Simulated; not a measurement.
Geometry relaxation of Hf₈O₁₉ (part 4 of 4)

Continued. System: Hf₈O₁₉ (slab, 27 atoms in the cell). Method: DFT PBE+D3(BJ), scalar-relativistic, plane waves, PAW, no spin polarisation; cutoff 420 eV, 3×3×1 k-mesh, Gaussian smearing of 0.05 eV. The structure derives from an entry of the Crystallography Open Database. The input holds or restrains some coordinates. It belongs to a series of runs on one base structure; here: 1 O3 a cell, tilted, over a bridge O-Hf site.

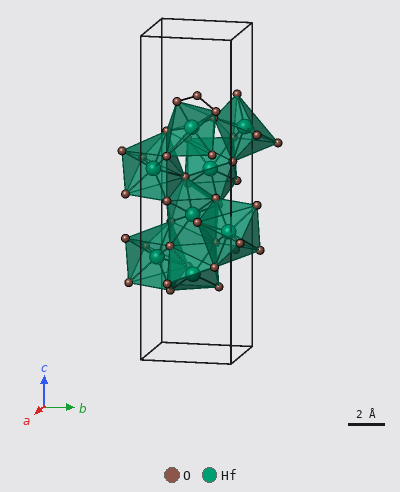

Fig. 1: The geometry at step 24 of the log (polyhedral view of the cell of the calculation, with the vacuum cut short, seen slightly off an axis; polyhedra are completed across the faces of the cell).

Trajectory as extended XYZ, continued
```
27
Lattice="5.1261 0.0000 0.0000 0.0000 5.2022 0.0000 0.0000 0.0000 29.0269" Properties=species:S:1:pos:R:3:forces:R:3 step=7 energy=-136580.68984
O     3.2540    1.2585    8.0000   -0.0904   0.3377   1.8131
O     2.7483    3.9437    8.2180    1.5527   0.2579   1.3078
O     0.9393    1.7470    8.9365   -0.8181   0.2135   0.4613
Hf    4.3290    2.8219    9.1985   -1.1656  -1.7320  -2.0886
Hf    2.1113    0.2208    9.6359    0.4853   0.6357  -4.4382
O     0.3749    4.3481    9.8980   -0.4381   0.2124   1.0488
O     3.6921    1.3426   10.6164    0.2963   0.3037   1.8224
O     3.1863    3.8596   10.8345    0.2100  -0.4752   2.0810
O     1.3774    0.8541   11.5529   -0.0920   0.4750   1.6591
Hf    4.7671    4.9814   11.8150    0.0821   0.4068  -2.3849
Hf    2.5494    2.3803   12.2523    0.2127  -0.3731  -1.8372
O     0.8130    3.4552   12.5144    0.0759  -0.4531   1.1673
O     4.1411    1.2768   13.3251    0.0823  -0.0137   0.0109
O     3.6423    3.9494   13.5739   -0.0358   0.0571   0.0899
O     1.8261    1.7202   14.2431   -0.0625   0.0521   0.0460
Hf    0.1211    2.8062   14.4148    0.0968   0.0493   0.0471
Hf    3.0604    0.2483   14.8999   -0.1562  -0.1102  -0.0207
O     1.2760    4.3497   15.2363    0.1437  -0.0194  -0.1856
O     4.5820    1.3779   15.9618   -0.0775   0.1032   0.2410
O     4.0814    3.9293   16.2897   -0.0961  -0.1610   0.0215
O     2.2763    0.8541   16.9187    0.1194  -0.1051  -0.0549
Hf    0.6673    4.8938   17.1147   -0.1435  -0.0789   1.0524
Hf    3.3230    2.4264   17.4401    0.1693   0.4394   0.6735
O     1.6574    3.3601   17.7874    0.3759  -0.4011  -0.2054
O    -0.2737    2.7364   20.5881    0.7801   0.6076  -0.9486
O     0.7511    3.6309   20.4231   -0.9613  -1.8336   0.6383
O     0.4016    4.6954   19.7434   -0.5471   1.6027  -2.0180
27
Lattice="5.1261 0.0000 0.0000 0.0000 5.2022 0.0000 0.0000 0.0000 29.0269" Properties=species:S:1:pos:R:3:forces:R:3 step=13 energy=-136584.35859
O     3.2540    1.2585    8.0000   -0.1935   0.2606   1.4931
O     2.7483    3.9437    8.2180    1.4867   0.2041   0.9853
O     0.9393    1.7470    8.9365   -0.6837   0.2680   0.1065
Hf    4.3290    2.8219    9.1985   -1.1627  -1.3480  -1.1622
Hf    2.1113    0.2208    9.6359    0.4408   0.3586  -3.1349
O     0.3749    4.3481    9.8980   -0.3290   0.0404   0.3631
O     3.6921    1.3426   10.6164    0.2953   0.3986   1.1190
O     3.1863    3.8596   10.8345    0.2212  -0.3546   1.4295
O     1.3774    0.8541   11.5529    0.0082   0.3603   0.9900
Hf    4.7671    4.9814   11.8150    0.1545   0.2282  -0.6266
Hf    2.5494    2.3803   12.2523    0.0913  -0.2429  -0.2346
O     0.8130    3.4552   12.5144    0.2037  -0.3490   0.7708
O     4.1650    1.2803   13.3344    0.0168  -0.0171  -0.1314
O     3.6685    3.9586   13.5988    0.0053   0.0117  -0.1880
O     1.8452    1.7197   14.2496    0.0718   0.0643  -0.1207
Hf    0.1437    2.8175   14.4902    0.1093   0.0221   0.2550
Hf    3.0921    0.2581   14.9652   -0.0193   0.0318   0.2241
O     1.3420    4.3494   15.2164    0.0891  -0.0427  -0.1433
O     4.6723    1.3684   16.0534    0.0750   0.0437  -0.0162
O     4.1499    3.8887   16.3249    0.0538  -0.1092  -0.1417
O     2.4004    0.8536   17.0132    0.2245   0.1107   0.0530
Hf    0.7560    4.9267   17.1569    0.2528   0.1991  -0.3826
Hf    3.4846    2.4940   17.6606   -0.3541  -0.2090  -0.8495
O     1.7694    3.3296   17.7456    0.0028   0.0582   0.0932
O    -0.6958    2.6954   19.5056   -0.0261   0.0000  -0.4137
O     0.1784    3.6925   19.9627   -0.5923   0.2714  -0.5188
O     0.1138    4.8496   19.0932   -0.4395  -0.2588   0.1849
27
Lattice="5.1261 0.0000 0.0000 0.0000 5.2022 0.0000 0.0000 0.0000 29.0269" Properties=species:S:1:pos:R:3:forces:R:3 step=19 energy=-136585.18280
O     3.2540    1.2585    8.0000   -0.2134   0.2433   1.4334
O     2.7483    3.9437    8.2180    1.4679   0.2027   0.9120
O     0.9393    1.7470    8.9365   -0.6561   0.2726   0.0586
Hf    4.3290    2.8219    9.1985   -1.2177  -1.2542  -0.9828
Hf    2.1113    0.2208    9.6359    0.4912   0.2633  -2.9080
O     0.3749    4.3481    9.8980   -0.3023  -0.0021   0.2379
O     3.6921    1.3426   10.6164    0.2945   0.4112   0.9232
O     3.1863    3.8596   10.8345    0.1899  -0.3472   0.9923
O     1.3774    0.8541   11.5529   -0.0207   0.2758   0.9865
Hf    4.7671    4.9814   11.8150    0.0029   0.1297  -1.1432
Hf    2.5494    2.3803   12.2523    0.0320   0.0801  -0.8726
O     0.8130    3.4552   12.5144    0.0529  -0.2543   0.3434
O     4.1452    1.2772   13.2858    0.0474   0.0277  -0.0071
O     3.6286    3.9738   13.4648   -0.0076  -0.0019  -0.0117
O     1.8450    1.7843   14.2287   -0.0528   0.0053  -0.0160
Hf    0.0925    2.8225   14.4107   -0.1099   0.0562   0.0486
Hf    3.0353    0.2497   14.8675    0.0807   0.0628  -0.0557
O     1.2600    4.3964   15.0924    0.0712   0.0968   0.0991
O     4.5752    1.3794   15.9474    0.0656   0.0074  -0.0231
O     4.0601    3.8837   16.0206   -0.0416  -0.0099  -0.0758
O     2.2769    0.9027   16.8823   -0.2103  -0.1386  -0.0356
Hf    0.5972    4.9924   16.9714    0.0596  -0.1217   0.0262
Hf    3.2581    2.5826   17.4127    0.2630   0.2399   0.1668
O     1.5560    3.4378   17.6954   -0.1455   0.0771  -0.0005
O    -0.9258    2.5096   19.2284    0.0136   0.1187  -0.0206
O    -0.5471    3.8134   19.6257    0.0489  -0.1044  -0.0553
O    -0.8393    4.7011   18.5143   -0.2033  -0.3366  -0.0214
27
Lattice="5.1261 0.0000 0.0000 0.0000 5.2022 0.0000 0.0000 0.0000 29.0269" Properties=species:S:1:pos:R:3:forces:R:3 step=24 energy=-136585.30660 accepted=F
O     3.2540    1.2585    8.0000   -0.2239   0.2334   1.3948
O     2.7483    3.9437    8.2180    1.4606   0.1966   0.8737
O     0.9393    1.7470    8.9365   -0.6453   0.2799   0.0216
Hf    4.3290    2.8219    9.1985   -1.2262  -1.2112  -0.8697
Hf    2.1113    0.2208    9.6359    0.4963   0.2343  -2.7424
O     0.3749    4.3481    9.8980   -0.2898  -0.0217   0.1480
O     3.6921    1.3426   10.6164    0.2912   0.4296   0.8099
O     3.1863    3.8596   10.8345    0.1915  -0.3350   0.8892
O     1.3774    0.8541   11.5529   -0.0404   0.2360   0.8774
Hf    4.7671    4.9814   11.8150   -0.0009   0.1088  -0.9559
Hf    2.5494    2.3803   12.2523   -0.0158   0.0299  -0.7105
O     0.8130    3.4552   12.5144   -0.0158  -0.2215   0.3823
O     4.1378    1.2692   13.2809   -0.0201   0.0218  -0.0472
O     3.6164    3.9664   13.4614    0.0177  -0.0426  -0.0052
O     1.8278    1.7661   14.2266   -0.0181   0.0605  -0.0105
Hf    0.0734    2.8092   14.4131    0.0392  -0.0373  -0.0341
Hf    3.0078    0.2267   14.8741   -0.0194   0.1335  -0.0166
O     1.2355    4.3817   15.1151    0.0049   0.0064  -0.0135
O     4.5507    1.3553   15.9287   -0.0337  -0.0738   0.0692
O     4.0526    3.8657   16.0149   -0.1592  -0.0308   0.0090
O     2.2407    0.8138   16.8998    0.1248   0.0772   0.0309
Hf    0.5619    4.8975   17.0113    0.0927   0.2091  -0.0425
Hf    3.2890    2.5029   17.3964    0.2718  -0.2222  -0.2037
O     1.5866    3.3754   17.6353   -0.1068  -0.0021   0.1671
O    -0.7235    1.9204   19.0617   -0.1103   0.0179  -0.0737
O    -0.2919    3.1855   19.5358   -0.0645   0.0196  -0.0218
O    -0.8203    4.1450   18.5664   -0.0002  -0.0961   0.0737
27
Lattice="5.1261 0.0000 0.0000 0.0000 5.2022 0.0000 0.0000 0.0000 29.0269" Properties=species:S:1:pos:R:3:forces:R:3 step=30 energy=-136585.35452
O     3.2540    1.2585    8.0000   -0.2335   0.2248   1.3625
O     2.7483    3.9437    8.2180    1.4541   0.1921   0.8438
O     0.9393    1.7470    8.9365   -0.6357   0.2860  -0.0084
Hf    4.3290    2.8219    9.1985   -1.2380  -1.1846  -0.7760
Hf    2.1113    0.2208    9.6359    0.5118   0.2148  -2.6123
O     0.3749    4.3481    9.8980   -0.2763  -0.0403   0.0743
O     3.6921    1.3426   10.6164    0.2815   0.4421   0.6763
O     3.1863    3.8596   10.8345    0.1964  -0.3098   0.8297
O     1.3774    0.8541   11.5529   -0.0500   0.2028   0.8006
Hf    4.7671    4.9814   11.8150   -0.0314   0.1351  -0.8381
Hf    2.5494    2.3803   12.2523    0.0319  -0.0020  -0.6776
O     0.8130    3.4552   12.5144   -0.0206  -0.1494   0.3637
O     4.1307    1.2677   13.2639   -0.0071   0.0058  -0.0280
O     3.6165    3.9595   13.4661    0.0061  -0.0170  -0.0045
O     1.8246    1.7678   14.2199    0.0225   0.0118  -0.0144
Hf    0.0784    2.8142   14.4133    0.0192   0.0179   0.0652
Hf    2.9984    0.2246   14.8702   -0.0354   0.0210   0.0141
O     1.2343    4.3736   15.1496    0.0082  -0.0237  -0.0591
O     4.5459    1.3498   15.8885   -0.0211   0.0176  -0.0810
O     4.0619    3.8849   16.0385   -0.0707  -0.0404   0.0262
O     2.2326    0.8129   16.8836    0.0184   0.0244  -0.0206
Hf    0.5641    4.8876   17.0747    0.0063   0.1447   0.1030
Hf    3.3223    2.4579   17.3486    0.0515   0.0173   0.0867
O     1.6648    3.4184   17.6692    0.0701  -0.0036   0.0173
O    -0.5879    1.5335   18.8123    0.0019   0.0555  -0.0941
O    -0.1181    2.7368   19.4421   -0.1510   0.1944  -0.2559
O    -0.7149    3.8412   18.6629    0.0926  -0.4378   0.2093
27
Lattice="5.1261 0.0000 0.0000 0.0000 5.2022 0.0000 0.0000 0.0000 29.0269" Properties=species:S:1:pos:R:3:forces:R:3 step=36 energy=-136585.61472
O     3.2540    1.2585    8.0000   -0.2393   0.2205   1.3375
O     2.7483    3.9437    8.2180    1.4539   0.1851   0.8331
O     0.9393    1.7470    8.9365   -0.6335   0.2933  -0.0292
Hf    4.3290    2.8219    9.1985   -1.2338  -1.1817  -0.7224
Hf    2.1113    0.2208    9.6359    0.5100   0.2240  -2.5287
O     0.3749    4.3481    9.8980   -0.2719  -0.0501   0.0255
O     3.6921    1.3426   10.6164    0.2664   0.4581   0.5586
O     3.1863    3.8596   10.8345    0.2202  -0.2577   0.8974
O     1.3774    0.8541   11.5529   -0.0728   0.1681   0.6434
Hf    4.7671    4.9814   11.8150    0.0220   0.1529  -0.7263
Hf    2.5494    2.3803   12.2523    0.0345  -0.1500  -0.7023
O     0.8130    3.4552   12.5144   -0.0331  -0.0453   0.3832
O     4.1210    1.2622   13.2439    0.0098  -0.0165   0.0085
O     3.6262    3.9449   13.5095    0.0086   0.0263   0.0024
O     1.7964    1.7227   14.1762    0.0036  -0.0112  -0.0190
Hf    0.0896    2.8166   14.4263   -0.0399   0.0266  -0.0329
Hf    3.0008    0.2453   14.8784    0.1362   0.0274  -0.1789
O     1.2883    4.3052   15.2037   -0.0181  -0.0045   0.0262
O     4.5134    1.3943   15.8259    0.0181  -0.0303   0.0590
O     4.0870    3.9297   16.1715    0.0684   0.0364   0.0053
O     2.1628    0.9381   16.8056   -0.0514  -0.0197   0.0355
Hf    0.6332    4.8970   17.1170   -0.1462  -0.0375   0.0858
Hf    3.3467    2.4499   17.4038    0.0569   0.0674   0.0331
O     1.8224    3.5766   17.8844   -0.0975   0.0476   0.0115
O    -0.5112    0.9924   18.4889    0.0863  -0.0331   0.0712
O     0.0787    2.0291   19.3635   -0.1804   0.0454  -0.1392
O    -0.6327    3.1968   19.0019    0.1229  -0.1414   0.0619
27
Lattice="5.1261 0.0000 0.0000 0.0000 5.2022 0.0000 0.0000 0.0000 29.0269" Properties=species:S:1:pos:R:3:forces:R:3 step=42 energy=-136585.63632
O     3.2540    1.2585    8.0000   -0.2289   0.2305   1.3743
O     2.7483    3.9437    8.2180    1.4604   0.1902   0.8695
O     0.9393    1.7470    8.9365   -0.6430   0.2864   0.0031
Hf    4.3290    2.8219    9.1985   -1.2185  -1.2230  -0.8299
Hf    2.1113    0.2208    9.6359    0.4965   0.2540  -2.6839
O     0.3749    4.3481    9.8980   -0.2869  -0.0241   0.1091
O     3.6921    1.3426   10.6164    0.2712   0.4444   0.6742
O     3.1863    3.8596   10.8345    0.2230  -0.2720   1.0112
O     1.3774    0.8541   11.5529   -0.0681   0.1963   0.7392
Hf    4.7671    4.9814   11.8150    0.0825   0.1349  -0.8596
Hf    2.5494    2.3803   12.2523   -0.0286  -0.1249  -0.8056
O     0.8130    3.4552   12.5144   -0.0601  -0.0991   0.3946
O     4.1234    1.2630   13.2525   -0.0025  -0.0025  -0.0019
O     3.6277    3.9473   13.5183   -0.0040   0.0047   0.0021
O     1.7987    1.7316   14.1806   -0.0019   0.0007  -0.0007
Hf    0.0850    2.8154   14.4286    0.0213  -0.0049   0.0115
Hf    3.0053    0.2517   14.8725   -0.0076   0.0150  -0.0012
O     1.2587    4.3325   15.1736   -0.0040  -0.0068   0.0050
O     4.5062    1.3999   15.8486   -0.0014   0.0111  -0.0011
O     4.0518    3.9286   16.2104   -0.0100  -0.0062   0.0020
O     2.1546    0.9288   16.8037   -0.0037   0.0035   0.0116
Hf    0.5994    4.9251   17.0801   -0.0015   0.0173  -0.0124
Hf    3.2879    2.4555   17.4494    0.0244  -0.0357  -0.0137
O     1.6783    3.5113   17.8676    0.0084   0.0030   0.0166
O    -0.6380    0.8393   18.4748   -0.0053   0.0000  -0.0113
O    -0.1111    1.7879   19.4717    0.0006   0.0014  -0.0021
O    -0.8198    2.9611   19.1966   -0.0125   0.0058  -0.0006
```

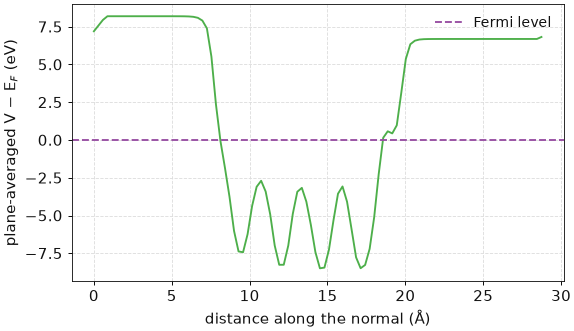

Fig. 2: Plane average of the electrostatic potential energy of an electron across the cell, from the Fermi level. The vacuum level lies 6.69 eV above the Fermi level on the upper side and 8.20 eV on the lower.

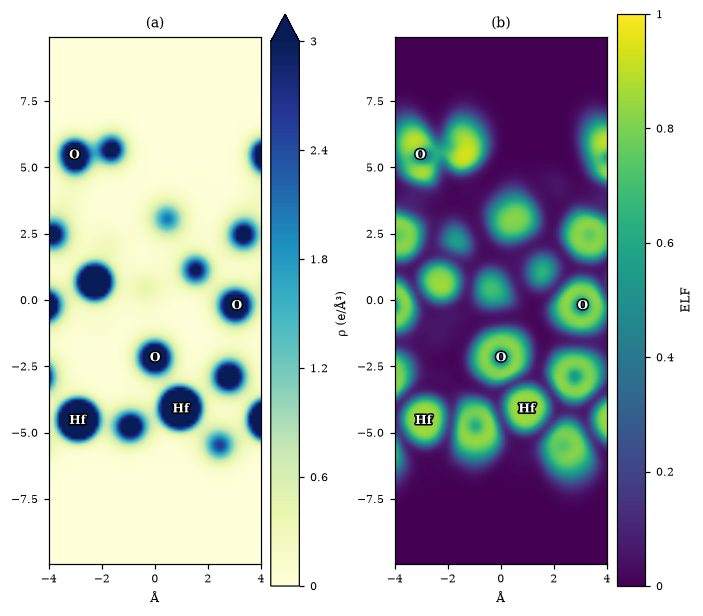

Fig. 3: (a) valence pseudo-density; (b) ELF on the (110) plane of the calculation cell, a cut from vacuum to vacuum. The section cuts through Hf and O sites. Hf–O (2.15 Å): ρ at the midpoint is about 0.64 e/Å³; the ELF peaks at about 0.85 in the valence shell of O, 0.6 Å from its nucleus, and drops to about 0.15 between the two atoms (a polar contact without a shared pair, in a metal). The density dies away to nearly zero in the vacuum. The strong features right at Hf lie inside the PAW spheres (semicore, d or f shells) and say nothing about bonding. The plotted fields are those of the smooth pseudo-waves, so they aren't physical inside the PAW spheres.

Results in brief

| quantity | value |
| --- | --- |
| outcome | converged under the restraints of the input |
| electrons treated | 322 |
| free energy | −136585.6363 eV |
| work function, top face | 6.69 eV |
| work function, bottom face | 8.20 eV |
| Fermi energy | 1.077 eV |
| gap on the k-point mesh | none (metallic) |
| final volume | 774.06 Å³ |
| work function (upper face) | 6.69 eV |
| largest force (length of the vector) at the end, held atoms and coordinates included | 2.741 eV/Å |
| hardware | 4 threads of Intel Xeon (Granite Rapids), 32 GiB of memory available, shared host |
| wall time | 18 min (CPU time 68 min) |
| peak memory | 3.2 GiB |

Notes

The electronic state found may not be the lowest one. Notes on the run: the exchange-correlation potential is rough where the density is thin. Spin–orbit coupling is left out, which matters for Hf.
